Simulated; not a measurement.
# Tl₂S seen along its three axes

Tl₂S, trigonal, space group P3̄m1 (No. 164), a = 4.190 Å and c = 5.761 Å. This is the relaxed structure, by PBEsol.

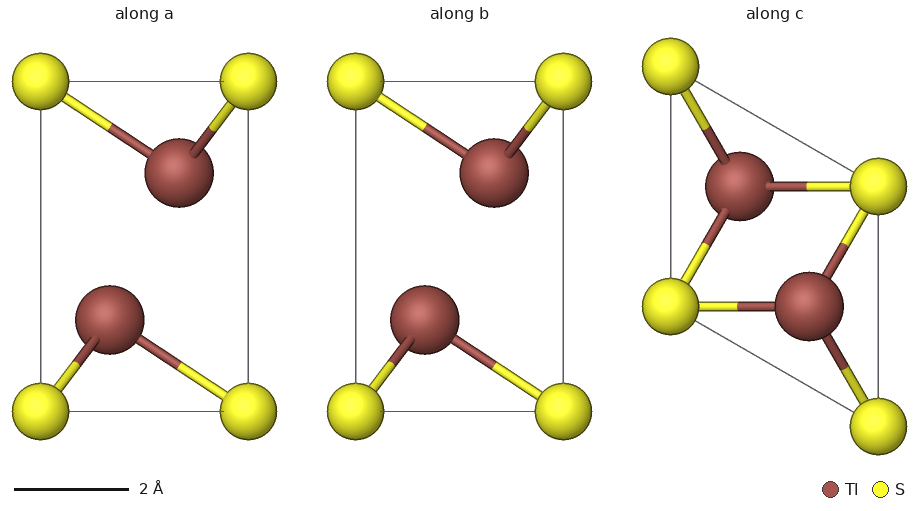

Down c the outline of the cell is a rhombus with angles of 60° and 120°, 4.19 Å on a side. The other two views show the cell's height c = 5.76 Å.

Atoms that lie behind one another merge in such a view: the 10 balls drawn show at 6 places down a, 6 places down b and 6 places down c.

Run time: 49 s on 2 threads of Arm Neoverse V2, shared host (cell relaxation, PBEsol, Tl2S, 3 atoms, k-mesh 12×12×8, cutoff 420 eV).
